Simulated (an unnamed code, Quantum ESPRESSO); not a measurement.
# MgS: vibrational entropy S against temperature, fitted and tested on a withheld row

System: MgS, 1 Mg and 1 S in the cell, space group F-43m. Cell as run: a = 3.954, b = 3.954, c = 3.954 Å, angles 60.0, 60.0, 60.0°, 2 atoms.

Method: DFT LDA, scalar-relativistic, plane waves, GBRV ultrasoft pseudopotentials (Quantum ESPRESSO 7.5). Settings shared by all rows: cutoff 45 Ry, 8×8×8 k-mesh, fixed occupations, 4×4×4 q-mesh, acoustic sum rule “simple”, DOS mesh 14×14×14. QE GBRV and the unnamed code, PAW differ by 0.6 cm⁻¹ in the root mean square and by 1.4 cm⁻¹ at most, 0.4 % of the highest mode compared (acoustic modes at Γ left out; ph.x's values are those before the sum rule); the two use different potentials, and the cell was not relaxed for the second set. These are harmonic frequencies at zero temperature: anharmonic shifts and linewidths and thermal expansion are left out. The structure comes from a database and need not be the phase that is stable at ambient conditions.

Harmonic thermodynamic functions per atom, summed over the density of states scaled to three modes an atom; melting is ignored.

Computed values, one withheld:

```tsv
temperature (K)	vibrational entropy S (J/mol-atom/K)
0	0.00
50	1.99
100	6.92
200	17.16
300	25.41
400	31.87
500	?
600	41.45
700	45.18
800	48.43
900	51.32
1000	53.91
```

What vibrational entropy S should the row at temperature = 500 K hold? Fit a suitable law to the other rows.

**Law.** At high temperature the harmonic entropy is S = 3R [ln(T/θ₀) + 1] + b/T², with kθ₀ the geometric mean of ħω, so S − 3R ln T is a straight line in 1/T² (3R = 24.943 J/(mol K), T in K). Only rows from 300 K up are used. In symbols, S − 3R ln T = c0 + c1 (10⁴/T²), with vibrational entropy S in J/mol-atom/K.

**Fit.** Least squares on 7 rows: the means are 0.0371096 for 10⁴/T² and -117.976 for S − 3R ln T; the sums about the means are Sxx = 0.00829651 and Sxy = 0.125811. So c1 = Sxy/Sxx = 15.1644 and c0 = -117.976 − c1 × 0.0371096 = -118.539.

```tsv
temperature (K)	10⁴/T²	S − 3R ln T	computed	fit	computed − fit
300	0.11111	-116.8617	25.41	25.418	-0.008
400	0.0625	-117.5775	31.87	31.856	0.014
600	0.027778	-118.1112	41.45	41.443	0.007
700	0.020408	-118.2262	45.18	45.177	0.003
800	0.015625	-118.3069	48.43	48.435	-0.005
900	0.012346	-118.3549	51.32	51.323	-0.003
1000	0.01	-118.3929	53.91	53.916	-0.006
```

The intercept is 3R (1 − ln θ₀), so θ₀ = exp(1 − c0/3R) = 315 K, or 219 cm⁻¹.

**Prediction.** At temperature = 500 K, 10⁴/T² = 0.04, the fit gives S − 3R ln T = -117.9324, so the law predicts 37.081 J/mol-atom/K. The computed value is 37.09 J/mol-atom/K, 0.009 above the prediction (under 0.1 % of it). The row lies between fitted rows, so this is an interpolation.

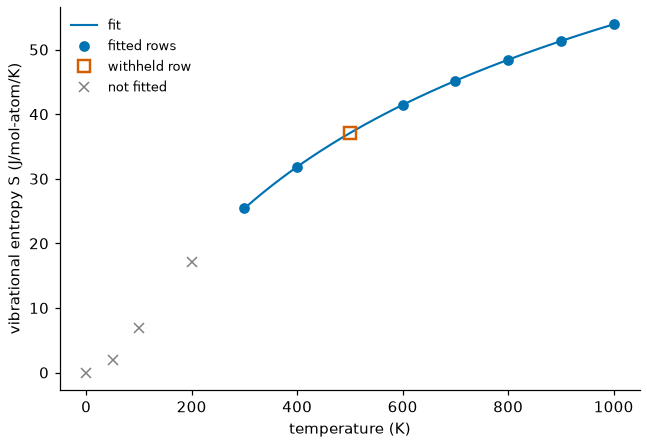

The rows, the fitted law and the withheld row.

Wall times in the study that this comes from, which may hold more runs than are used here (LDA, MgS, 2 atoms, k-mesh 8×8×8, cutoff 45 Ry), on shared hosts:

| program | run | q-mesh | hardware | wall time |
| --- | --- | --- | --- | --- |
| Quantum ESPRESSO's pw.x | SCF | – | 4 MPI ranks of Arm Neoverse V2 | 4 s |
| Quantum ESPRESSO's ph.x | phonons by linear response | 4×4×4 | 4 MPI ranks of Arm Neoverse V2 | 20 min |
| Quantum ESPRESSO's matdyn.x | phonon density of states | 4×4×4 | 1 thread of Arm Neoverse V2 | 2.8 s |

Each time is that of one step. Some steps read the files of earlier runs, which need not all be listed here.

[Host names and launcher messages were left out of these logs when they were recorded.]

[Logs are printed without paths, hosts, clocks, repeated set-up lines and the standing remarks that a program may print on its own settings, such as how far it seeks lower states.]

[Hosts, paths, dates, database ids (printed as entryN), source tags and the programs' standing remarks are cut or masked in the printed files.]
